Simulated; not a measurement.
**Mo_B (+1) in a 54-atom cell of BP (F-43m)**

Aim: the structure, spin and electronic states of Mo_B in BP (F-43m) with charge +1. The model is a cell of 54 host atoms with 1 B taken out and 1 Mo put in.

Main program and level: unnamed code; plane-wave PAW DFT, r2SCAN; relaxation and single points of a defect supercell at fixed charge in a uniform background.

## Step 1: Starting point

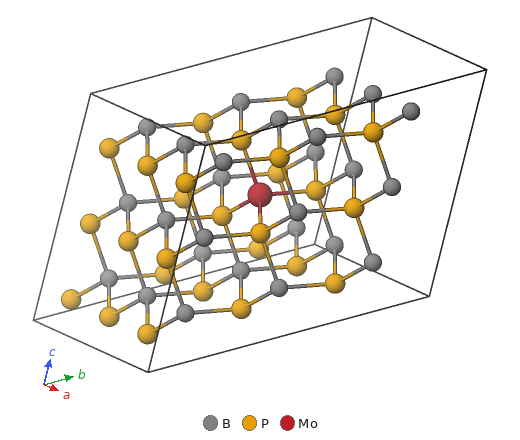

The starting structure, seen slightly off an axis (boron grey, phosphorus orange, molybdenum red).

The cell holds 54 atoms: 26 B, 27 P and 1 Mo. Its edges and angles: a = 9.623 Å, b = 9.623 Å, c = 9.623 Å, α = 60.0°, β = 60.0°, γ = 60.0°. It derives from BP (space group F-43m). Nearest the centre at fractional (0.667, 0.333, 0.667): Mo47 at 0.00 Å, P22 at 1.96 Å, P40 at 1.96 Å, P24 at 1.96 Å, P28 at 1.96 Å, B41 at 3.21 Å, B35 at 3.21 Å, B29 at 3.21 Å. The cell carries charge +1.

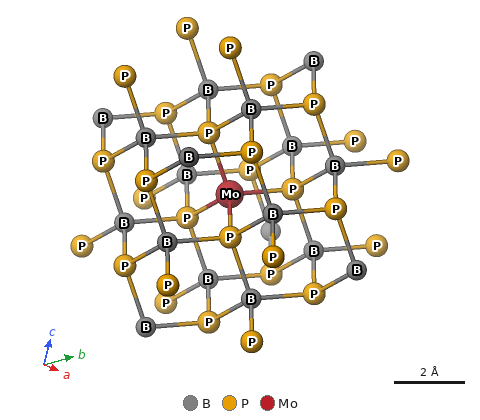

The atoms within 5 Å of the centre.

The host's dielectric constants go in as inputs: 9.31 for the electrons alone, 9.42 with the ions, computed on the host (DFPT, PBEsol, on the r2SCAN cell), and a cell off the functional's own equilibrium shifts the ionic part.

The cell's shortest repeat is 9.6 Å.

Spin is on, and the cell's moment is fixed at 2 μB.

## Step 2: Relaxing the atoms, r2SCAN

Random displacements of about 0.05 Å break the site symmetry at the start, so that the relaxation can reach a distorted minimum if there is one. Forces are taken on a 2×2×2 shifted mesh. The cell holds 1 electron fewer than the neutral one, with a uniform background that keeps it neutral on the whole. The moment is locked at 2 μB to get this spin state; other moments, where tried, are runs of their own.

qp1_M2.relax/input.yaml reads:

```yaml
crystal:
  lattice:
    - [0.0, 6.80455623, 6.80455623]
    - [6.80455623, 0.0, 6.80455623]
    - [6.80455623, 6.80455623, 0.0]
  atoms:
    - { symbol: B, position: [0.0, 0.0, 0.0] }
    - { symbol: P, position: [0.25, 0.25, 0.25] }
    - { symbol: B, position: [0.0, 0.0, 0.33333333] }
    - { symbol: P, position: [0.25, 0.25, 0.58333333] }
    - { symbol: B, position: [0.0, 0.0, 0.66666667] }
    - { symbol: P, position: [0.25, 0.25, 0.91666667] }
    - { symbol: B, position: [0.0, 0.33333333, 0.0] }
    - { symbol: P, position: [0.25, 0.58333333, 0.25] }
    - { symbol: B, position: [0.0, 0.33333333, 0.33333333] }
    - { symbol: P, position: [0.25, 0.58333333, 0.58333333] }
    - { symbol: B, position: [0.0, 0.33333333, 0.66666667] }
    - { symbol: P, position: [0.25, 0.58333333, 0.91666667] }
    - { symbol: B, position: [0.0, 0.66666667, 0.0] }
    - { symbol: P, position: [0.25, 0.91666667, 0.25] }
    - { symbol: B, position: [0.0, 0.66666667, 0.33333333] }
    - { symbol: P, position: [0.25, 0.91666667, 0.58333333] }
    - { symbol: B, position: [0.0, 0.66666667, 0.66666667] }
    - { symbol: P, position: [0.25, 0.91666667, 0.91666667] }
    - { symbol: B, position: [0.33333333, 0.0, 0.0] }
    - { symbol: P, position: [0.58333333, 0.25, 0.25] }
    - { symbol: B, position: [0.33333333, 0.0, 0.33333333] }
    - { symbol: P, position: [0.58333333, 0.25, 0.58333333] }
    - { symbol: B, position: [0.33333333, 0.0, 0.66666667] }
    - { symbol: P, position: [0.58333333, 0.25, 0.91666667] }
    - { symbol: B, position: [0.33333333, 0.33333333, 0.0] }
    - { symbol: P, position: [0.58333333, 0.58333333, 0.25] }
    - { symbol: B, position: [0.33333333, 0.33333333, 0.33333333] }
    - { symbol: P, position: [0.58333333, 0.58333333, 0.58333333] }
    - { symbol: B, position: [0.33333333, 0.33333333, 0.66666667] }
    - { symbol: P, position: [0.58333333, 0.58333333, 0.91666667] }
    - { symbol: B, position: [0.33333333, 0.66666667, 0.0] }
    - { symbol: P, position: [0.58333333, 0.91666667, 0.25] }
    - { symbol: B, position: [0.33333333, 0.66666667, 0.33333333] }
    - { symbol: P, position: [0.58333333, 0.91666667, 0.58333333] }
    - { symbol: B, position: [0.33333333, 0.66666667, 0.66666667] }
    - { symbol: P, position: [0.58333333, 0.91666667, 0.91666667] }
    - { symbol: B, position: [0.66666667, 0.0, 0.0] }
    - { symbol: P, position: [0.91666667, 0.25, 0.25] }
    - { symbol: B, position: [0.66666667, 0.0, 0.33333333] }
    - { symbol: P, position: [0.91666667, 0.25, 0.58333333] }
    - { symbol: B, position: [0.66666667, 0.0, 0.66666667] }
    - { symbol: P, position: [0.91666667, 0.25, 0.91666667] }
    - { symbol: B, position: [0.66666667, 0.33333333, 0.0] }
    - { symbol: P, position: [0.91666667, 0.58333333, 0.25] }
    - { symbol: B, position: [0.66666667, 0.33333333, 0.33333333] }
    - { symbol: P, position: [0.91666667, 0.58333333, 0.58333333] }
    - { symbol: Mo, position: [0.66666667, 0.33333333, 0.66666667], spin: 2.0 }
    - { symbol: P, position: [0.91666667, 0.58333333, 0.91666667] }
    - { symbol: B, position: [0.66666667, 0.66666667, 0.0] }
    - { symbol: P, position: [0.91666667, 0.91666667, 0.25] }
    - { symbol: B, position: [0.66666667, 0.66666667, 0.33333333] }
    - { symbol: P, position: [0.91666667, 0.91666667, 0.58333333] }
    - { symbol: B, position: [0.66666667, 0.66666667, 0.66666667] }
    - { symbol: P, position: [0.91666667, 0.91666667, 0.91666667] }
  host:
    repeats: [3, 3, 3]
    atoms:
      - { symbol: B, position: [0.0, 0.0, 0.0] }
      - { symbol: P, position: [0.75, 0.75, 0.75] }
total_charge: 1
basis:
  ecutwfc: 500
  xc_grid: 2
hamiltonian:
  xc: r2scan
  pseudopotentials: { kind: paw, paw: { folder: soft_1 } }
kpoints:
  mp_grid: { grid: [2, 2, 2], shift: [0.5, 0.5, 0.5] }
magnetization:
  spin_polarized: true
  initial_magnetization: 2
  spin_locking: { lock_magnetization: hard }
scf:
  occupations: { method: fixed }
  max_iter: 100
output:
  forces: true
  charged_corrections:
    epsilon: 9.31
    static_epsilon: 9.42
    defect_position: [0.666667, 0.333333, 0.666667]
relax:
  f_tol: 0.02
  max_steps: 80
  random_displacement: { amplitude: 0.05, seed: 270 }
checkpoint:
  write: "../qp1_M2.relax.run"
  compress: false
  write_wavefunctions: true
  write_every: 100000
```

Command:

```console
> dft run input.yaml --threads 4 --pin off --max-ram 7536MiB --backend cpu --events-out ev --progress --plain --runs-dir out
```

Numbers of over 12 decimals in the logs are rounded to 6 here.

Log:

```text
[... repeated set-up lines and file paths are left out, and long positions are rounded to six places ...]
Warning: This run holds its total moment fixed (magnetization.spin_locking.lock_magnetization: hard) and mixes its density by anderson or broyden (scf.mixing.algorithm, typed or taken by auto). [...]
Engine: dft, aarch64-unknown-linux-gnu
Pseudopotentials: kind: paw
Pseudopotential: B, paw, valence charge 3, recommended cutoff 500 eV (meta_gga), soft_1/B.paw
Pseudopotential: P, paw, valence charge 5, recommended cutoff 500 eV (meta_gga), soft_1/P.paw
Pseudopotential: Mo, paw, valence charge 14, recommended cutoff 500 eV (meta_gga), soft_1/Mo.paw
Functional definition: r2SCAN
  parameter k0 = 0.174
  parameter k1 = 0.065
  parameter a1 = 4.9479
  exchange = r2scan_x(k0 = k0, k1 = k1, a1 = a1)
  correlation = r2scan_c
Crystal: 54 atoms, lattice volume = 630.129 Å³
Basis set: ecut = 500 eV, 16049 PW (Γ), exchange–correlation on 144×144×144 points (8 copies of the dense FFT grid, shifted against one another)
Bands: 168, of which v1, the nominal top of the filled ones, is band 113 counted from 1 (112 counted from 0)
Symmetry: 1 space group operations
k-points: 4 of 8 (time reversal used)
Non-local potential: B, projectors of the file, l = 0: 2, l = 1: 2, l = 2: 1
Non-local potential: P, projectors of the file, l = 0: 2, l = 1: 2, l = 2: 1
Non-local potential: Mo, projectors of the file, l = 0: 3, l = 1: 2, l = 2: 2, l = 3: 1
PAW form: soft (Blöchl's): semilocal exchange-correlation on the pseudo side does not see the compensation charge
PAW frozen core: B, regenerated for the run's functional (the file was generated under x = pbe(κ = 0.804, μ = 0.219515), c = pbe(β = 0.066725))
PAW frozen core: P, regenerated for the run's functional (the file was generated under x = pbe(κ = 0.804, μ = 0.219515), c = pbe(β = 0.066725))
PAW frozen core: Mo, regenerated for the run's functional (the file was generated under x = pbe(κ = 0.804, μ = 0.219515), c = pbe(β = 0.066725))
PAW one-centre angular grid: B, 302 points (default); XC on 223 of its mesh's 2233 points in the sphere
PAW one-centre angular grid: P, 302 points (default); XC on 160 Gauss nodes
PAW one-centre angular grid: Mo, 590 points (default); XC on 160 Gauss nodes
Initial density: superposition of atomic densities (chi_scale 0.1, normalization cell)
Starting moments: Σ|m| = 2 μB on 1 of 54 sites
Initial wavefunctions: pseudopotential atomic-orbital guess
Functional: x = r2scan, c = r2scan; τ floored in thin density (d = 2e-4 eV/Å³)
SCF iter   1: F=—  HF=-29568.381529 eV  |F-HF|=—  |Δ(HF+E_count)|=         —  Δρ=4.38e-2 (↑4.36e-2 ↓4.38e-2)  dr2=4.79e1  dr2_τ=1.46e0  dr2_m=8.30e-1  M=2.000 μB ∫|m|=2.099 μB  β_m=1.20  ethr=3.10e-3  ⟨swp⟩=6.8  Hψ=5447  notcnv=0  defer=414
preconditioner: auto → Resta (q_TF=auto, 2.300 Å⁻¹)  ε∞=4.6  [insulator: Δε(μ)=0.006 eV  Ē_g=11.471 eV  n_scr=136 (ndim 8)  ℏωp=21.8 eV  f_vac=0.000  ε∞_Penn≈4.6]
spin=Collinear: Resta preconditioning applied to the charge; magnetization (m = ρ↑ − ρ↓) channel mixes plain (no charge-response kernel on spin).
SCF iter   2: F=—  HF=-29562.599376 eV  |F-HF|=—  |Δ(HF+E_count)|=    5.78e0  Δρ=2.95e-2 (↑2.95e-2 ↓2.94e-2)  dr2=2.17e1  dr2_τ=5.74e-2  dr2_m=1.67e-2  M=2.000 μB ∫|m|=2.159 μB  β_m=1.20  ethr=3.10e-3  ⟨swp⟩=2.5  Hψ=2349  notcnv=0  defer=420  κ⁻¹=1.0e0(r=1)
SCF iter   3: F=—  HF=-29559.761899 eV  |F-HF|=—  |Δ(HF+E_count)|=    2.84e0  Δρ=1.28e-2 (↑1.27e-2 ↓1.28e-2)  dr2=3.94e0  dr2_τ=1.97e-2  dr2_m=9.04e-3  M=2.000 μB ∫|m|=2.294 μB  β_m=1.20  ethr=3.10e-3  ⟨swp⟩=2.2  Hψ=1781  notcnv=0  defer=413  κ⁻¹=1.2e-1(r=2)
SCF iter   4: F=—  HF=-29559.485599 eV  |F-HF|=—  |Δ(HF+E_count)|=   2.76e-1  Δρ=5.47e-3 (↑5.47e-3 ↓5.47e-3)  dr2=7.76e-1  dr2_τ=8.85e-3  dr2_m=1.26e-2  M=2.000 μB ∫|m|=2.221 μB  β_m=1.20  ethr=1.74e-3  ⟨swp⟩=3.0  Hψ=1885  notcnv=0  defer=423  κ⁻¹=5.2e-2(r=3)
SCF iter   5: F=—  HF=-29559.502857 eV  |F-HF|=—  |Δ(HF+E_count)|=   1.73e-2  Δρ=3.48e-3 (↑3.47e-3 ↓3.48e-3)  dr2=3.63e-1  dr2_τ=9.77e-4  dr2_m=8.03e-4  M=2.000 μB ∫|m|=2.179 μB  β_m=1.20  ethr=3.43e-4  ⟨swp⟩=2.1  Hψ=1146  notcnv=0  defer=424  κ⁻¹=5.0e-3(r=4)
SCF iter   6: F=—  HF=-29559.499909 eV  |F-HF|=—  |Δ(HF+E_count)|=   2.95e-3  Δρ=1.53e-3 (↑1.11e-3 ↓1.53e-3)  dr2=5.64e-2  dr2_τ=7.91e-4  dr2_m=1.82e-3  M=2.000 μB ∫|m|=2.146 μB  β_m=1.20  ethr=1.60e-4  ⟨swp⟩=3.4  Hψ=2048  notcnv=0  defer=424  κ⁻¹=8.2e-4(r=5)
SCF iter   7: F=—  HF=-29559.502402 eV  |F-HF|=—  |Δ(HF+E_count)|=   2.49e-3  Δρ=6.92e-4 (↑6.72e-4 ↓6.92e-4)  dr2=8.64e-3  dr2_τ=1.57e-4  dr2_m=2.84e-4  M=2.000 μB ∫|m|=2.149 μB  β_m=1.20  ethr=2.49e-5  ⟨swp⟩=3.2  Hψ=1874  notcnv=0  defer=424  κ⁻¹=3.5e-4(r=6)
SCF iter   8: F=—  HF=-29559.504760 eV  |F-HF|=—  |Δ(HF+E_count)|=   2.36e-3  Δρ=4.09e-4 (↑3.94e-4 ↓4.09e-4)  dr2=2.08e-3  dr2_τ=5.61e-5  dr2_m=1.72e-5  M=2.000 μB ∫|m|=2.158 μB  β_m=1.20  ethr=3.82e-6  ⟨swp⟩=2.9  Hψ=2272  notcnv=0  defer=424  κ⁻¹=3.9e-5(r=7)
SCF iter   9: F=—  HF=-29559.505738 eV  |F-HF|=—  |Δ(HF+E_count)|=   9.77e-4  Δρ=1.69e-4 (↑1.58e-4 ↓1.69e-4)  dr2=3.47e-4  dr2_τ=7.15e-6  dr2_m=8.63e-6  M=2.000 μB ∫|m|=2.162 μB  β_m=1.20  ethr=9.21e-7  ⟨swp⟩=3.0  Hψ=1901  notcnv=0  defer=424  κ⁻¹=1.0e-5(r=8)
SCF iter  10: F=—  HF=-29559.505982 eV  |F-HF|=—  |Δ(HF+E_count)|=   2.44e-4  Δρ=4.44e-5 (↑4.44e-5 ↓4.25e-5)  dr2=3.30e-5  dr2_τ=3.14e-7  dr2_m=1.04e-6  M=2.000 μB ∫|m|=2.161 μB  β_m=1.20  ethr=1.54e-7  ⟨swp⟩=2.0  Hψ=1835  notcnv=0  defer=424  κ⁻¹=2.1e-6(r=8)
SCF iter  11: F=—  HF=-29559.505992 eV  |F-HF|=—  |Δ(HF+E_count)|=   1.09e-5  Δρ=2.03e-5 (↑1.64e-5 ↓2.03e-5)  dr2=6.81e-6  dr2_τ=1.34e-7  dr2_m=3.40e-7  M=2.000 μB ∫|m|=2.159 μB  β_m=1.20  ethr=4.42e-9  ⟨swp⟩=5.0  Hψ=4044  notcnv=0  κ⁻¹=1.7e-6(r=8)
SCF iter  12: F=-29559.505991 eV  HF=-29559.505991 eV  |F-HF|=3.34e-7  |Δ(HF+E_count)|=   1.01e-6  Δρ=8.42e-6 (↑8.42e-6 ↓7.63e-6)  dr2=1.01e-6  dr2_τ=3.61e-8  dr2_m=6.46e-8  M=2.000 μB ∫|m|=2.159 μB  ethr=3.01e-9  ⟨swp⟩=4.1  Hψ=3514  notcnv=0
SCF 1 converged in 12 iterations: F = -29559.505991 eV  dr2 = 1.01e-6
  greatest PAW one-centre occupation: 1.000 electrons in one spin orbital (limit 2), on the Mo atom at site 46 (counted from 0), in its partial waves of l = 1
relax step   1: F+E_penalty+E_count = -29559.50599109 eV  Δ(F+E_penalty+E_count) = +0.000e0 eV  max|allowed force component| = 7.076e0 eV/Å  Δτ_max = 0.0000 Å  (12 SCF iters, dr2 threshold 1.00e-5 eV, accepted)
[... the SCF cycles and remarks between the steps are left out from here to the last step ...]
[...]
SCF iter   2: F=—  HF=-29566.773108 eV  |F-HF|=—  |Δ(HF+E_count)|=   6.09e-4  Δρ=1.02e-4 (↑1.02e-4 ↓9.95e-5)  dr2=1.93e-4  dr2_τ=1.34e-6  dr2_m=9.01e-7  M=2.000 μB ∫|m|=2.291 μB  β_m=1.20  ethr=2.09e-7  ⟨swp⟩=2.0  Hψ=2318  notcnv=0  defer=423  κ⁻¹=1.0e0(r=1)
SCF iter   3: F=—  HF=-29566.773096 eV  |F-HF|=—  |Δ(HF+E_count)|=   1.21e-5  Δρ=6.55e-5 (↑6.45e-5 ↓6.55e-5)  dr2=7.32e-5  dr2_τ=4.35e-7  dr2_m=6.36e-8  M=2.000 μB ∫|m|=2.291 μB  β_m=1.20  ethr=8.53e-8  ⟨swp⟩=1.5  Hψ=959  notcnv=0  defer=423  κ⁻¹=7.2e-2(r=2)
SCF iter   4: F=—  HF=-29566.772866 eV  |F-HF|=—  |Δ(HF+E_count)|=   2.30e-4  Δρ=2.04e-5 (↑2.00e-5 ↓2.04e-5)  dr2=7.65e-6  dr2_τ=8.18e-8  dr2_m=3.07e-8  M=2.000 μB ∫|m|=2.291 μB  β_m=1.20  ethr=3.24e-8  ⟨swp⟩=3.0  Hψ=2002  notcnv=0  defer=423  κ⁻¹=8.6e-3(r=3)
SCF iter   5: F=—  HF=-29566.772867 eV  |F-HF|=—  |Δ(HF+E_count)|=   1.01e-6  Δρ=9.42e-6 (↑9.42e-6 ↓9.34e-6)  dr2=2.09e-6  dr2_τ=1.02e-8  dr2_m=1.87e-9  M=2.000 μB ∫|m|=2.291 μB  β_m=1.20  ethr=3.38e-9  ⟨swp⟩=2.0  Hψ=1842  notcnv=0  defer=423  κ⁻¹=2.0e-3(r=4)
SCF iter   6: F=—  HF=-29566.772867 eV  |F-HF|=—  |Δ(HF+E_count)|=   3.08e-7  Δρ=3.27e-6 (↑3.27e-6 ↓3.25e-6)  dr2=2.74e-7  dr2_τ=2.95e-9  dr2_m=1.18e-9  M=2.000 μB ∫|m|=2.291 μB  β_m=1.20  ethr=9.23e-10  ⟨swp⟩=3.0  Hψ=1855  notcnv=0  defer=423  κ⁻¹=5.6e-4(r=5)
SCF iter   7: F=-29566.772867 eV  HF=-29566.772867 eV  |F-HF|=1.40e-8  |Δ(HF+E_count)|=   5.83e-8  Δρ=1.69e-6 (↑1.69e-6 ↓1.65e-6)  dr2=5.86e-8  dr2_τ=4.06e-10  dr2_m=1.57e-10  M=2.000 μB ∫|m|=2.291 μB  ethr=4.42e-11  ⟨swp⟩=4.2  Hψ=3588  notcnv=0
SCF 5 converged in 7 iterations: F = -29566.772867 eV  dr2 = 5.86e-8
relax step   5: F+E_penalty+E_count = -29566.77286747 eV  Δ(F+E_penalty+E_count) = -1.012e-3 eV  max|allowed force component| = 1.480e-2 eV/Å  Δτ_max = 0.0039 Å  (7 SCF iters, accepted)
NSCF: frozen V_eff on 4 k-points
the band table was solved once a step of the walk had ended and its energy, with any forces and stress, was formed, with the checks that follow a solve (8192 applications of the Hamiltonian). They found nothing against the state; [...]
iter 1 solved again at ethr=2.60e-11 eV; its pass at ethr=3.10e-3 eV (dr2=5.87e-8 eV) is discarded
SCF iter   1: F=—  HF=-29566.772867 eV  |F-HF|=—  |Δ(HF+E_count)|=         —  Δρ=1.69e-6 (↑1.69e-6 ↓1.65e-6)  dr2=5.87e-8  dr2_τ=4.07e-10  dr2_m=1.56e-10  M=2.000 μB ∫|m|=2.291 μB  β_m=1.20  ethr=2.60e-11  ⟨swp⟩=1.0  Hψ=3760  notcnv=0
SCF iter   2: F=-29566.772867 eV  HF=-29566.772867 eV  |F-HF|=1.06e-8  |Δ(HF+E_count)|=   9.11e-9  Δρ=1.26e-6 (↑1.26e-6 ↓1.25e-6)  dr2=3.29e-8  dr2_τ=2.24e-10  dr2_m=1.25e-11  M=2.000 μB ∫|m|=2.291 μB  ethr=2.60e-11  ⟨swp⟩=3.0  Hψ=2737  notcnv=0
SCF 6 converged in 2 iterations: F = -29566.772867 eV  dr2 = 3.29e-8
NSCF: frozen V_eff on 4 k-points
the band table was solved once a step of the walk had ended and its energy, with any forces and stress, was formed, with the checks that follow a solve (4964 applications of the Hamiltonian). They found nothing against the state; [...]
SCF converged after 2 iterations
Stability not checked: this state was not tested for a lower state beside it, because the mixer in use, unlike msr1, does not test its closes by its own steps (another_mixer; see scf.mixing.algorithm and scf.lower_state_search)
Magnetization: 2.0000 μB (114.0000 up, 112.0000 down)
Absolute magnetization: 2.2950 μB (∫|ρ↑−ρ↓|, with the PAW one-centre terms)
Spin contamination: 0.0193 ħ² per cell (⟨S²⟩ above its minimum at these occupations)
Per-site moments (μB) at R_I (Å): [(0.000137987, 0.807814), (0.00431726, 0.798164), (0.000114263, 0.807643), [... 51 left out ...]
Free energy (F): -29566.772867 eV
Harris-Foulkes:  -29566.772867 eV  (|F-HF|=1.06e-8)
Internal energy: -29566.772867 eV  (E = F + TS)
E sigma→0 (E₀):  -29566.772867 eV
Fermi energy:    9.257033 (↑ 9.228846, ↓ 9.257033) eV
--- Per-component energies (eV) ---
  E_band       = 366.449267
  E_kinetic    = 3643.632863
  E_local      = -3221.503734  (includes V_loc(G=0)·N_el)
  E_nonlocal   = 1195.565282
  E_hartree    = 1091.972851
  E_xc         = -2877.673104
  E_vxc        = -3144.029819  (∫ρ·V_xc dr)
  E_paw        = -20583.552461  (= ΣΔE_a)
  E_vpaw       = -438.877421  (= ΣTr[D̂ρ^β])
  E_aug_tail   = 0.000031  (compensation charges beyond the density's cutoff)
  E_vtau       = 147.716302  (kinetic-family band-sum trace: ∫τ·v_τ [+ j·A + Jᵃ·Aᵃ] dr)
  E_ewald      = -8812.061155
  E_core_change = -3.153439  (= ΣΔE_core)
  E_smearing   = -0.000000  (= −TS)
  E_closure    = 0.000000  (closes the sum)
  E_deformation_potential = 16.744675  (in the stress; not in F)
  Σ components = -29566.772867   (vs F -29566.772867, Δ=0.00e0)
--- Forces (eV/Å), atoms counted from 1 ---
  atom   1  B      0.00009137    -0.00200397     0.00117734
  atom   2  P      0.00230699    -0.00315826    -0.00594049
  [... 19 atoms left out ...]
  atom  22  P     -0.01068805     0.00556367    -0.00576737
  [... 1 atom left out ...]
  atom  24  P      0.00954166    -0.00444805     0.00234367
  atom  25  B      0.00118664     0.01159583    -0.00440089
  [... 2 atoms left out ...]
  atom  28  P      0.00616827    -0.00225083     0.00880201
  atom  29  B      0.00840530     0.00038129     0.00041387
  [... 5 atoms left out ...]
  atom  35  B     -0.00241394     0.00128341    -0.00225753
  [... 4 atoms left out ...]
  atom  40  P      0.00477772     0.00704429     0.00299043
  atom  41  B      0.00216163    -0.00263954    -0.00141919
  [... 3 atoms left out ...]
  atom  45  B      0.00548585     0.00067912     0.00774460
  [... 1 atom left out ...]
  atom  47  Mo    -0.01018190    -0.01484010    -0.01226587
  [... 7 atoms left out ...]
  max |Σ_I F_I| component: 1.41e-3 eV/Å
--- Charged-cell corrections in eV (Makov–Payne, q = +1.000 e, ε = 9.420) ---
  F (periodic)     = -29566.772867  (uncorrected; the corrections below are reported, never added to it)
  E_corr1          = +0.257494  (monopole, q²α_M/2εL)
  F Makov-Payne    = -29566.515373  (F + E_corr1; no measured alignment; for a localised charge, not one spread in a band: unchecked)
  no potential alignment in this run, which stands beside a crystal: run the host's input off dft write-host-input, and read the two finished runs by dft place-levels (neither reads a slab, a wire or a sheet, whose cell leaves a vacuum)
--- Band table (eV; the first three rows and the last of 8) ---
  k-point 0 ↑: bands = ["-52.9897", "-26.6552", "-26.6545", "-26.6352", [... 160 left out ...] "16.0102", "16.3514", "16.3522", "16.4273"]
  k-point 1 ↑: bands = ["-52.9897", "-26.6552", "-26.6545", "-26.6352", [... 160 left out ...] "15.9713", "16.0321", "16.1559", "16.2383"]
  [... further k-points left out ...]
--- Relaxed structure (5 steps of the walk, 5 accepted, 0 SCFs on fresh bases) ---
  F+E_penalty+E_count = -29566.77286747 eV   max|allowed force component| = 1.480e-2 eV/Å
  atoms:
    - { symbol: B, position: [0.000192, -0.000814, 0.000719] }
    - { symbol: P, position: [0.249671, 0.249622, 0.250028] }
    [... 19 atoms left out ...]
    - { symbol: P, position: [0.570001, 0.236292, 0.570525] }
    [... 1 atom left out ...]
    - { symbol: P, position: [0.571989, 0.237877, 0.951988] }
    - { symbol: B, position: [0.327931, 0.333804, 0.003799] }
    [... 2 atoms left out ...]
    - { symbol: P, position: [0.571977, 0.617332, 0.572577] }
    - { symbol: B, position: [0.327142, 0.333811, 0.668167] }
    [... 5 atoms left out ...]
    - { symbol: B, position: [0.327913, 0.669527, 0.668174] }
    [... 4 atoms left out ...]
    - { symbol: P, position: [0.951553, 0.238004, 0.572309] }
    - { symbol: B, position: [0.667696, -0.006674, 0.668220] }
    [... 3 atoms left out ...]
    - { symbol: B, position: [0.667687, 0.333797, 0.327625] }
    [... 1 atom left out ...]
    - { symbol: Mo, position: [0.665269, 0.331001, 0.665681] }
    [... 7 atoms left out ...]
```

The job ended after 6.1 min (4 threads of Arm Neoverse V1, shared host; peak memory 3.7 GiB; 24 min of CPU time).

[end of part 1 of 2]

[Logs are printed without paths, hosts, clocks, repeated set-up lines and the standing remarks that a program may print on its own settings, such as how far it seeks lower states.]

[Hosts, paths, dates, database ids (printed as entryN), source tags and the programs' standing remarks are cut or masked in the printed files.]

[A defect's name tells the site on which it was built; relaxed atoms can leave that site.]

[For some hosts the program warned that the k-mesh of the response run may be too coarse for force constants and the static dielectric constant; such warnings are not shown here.]
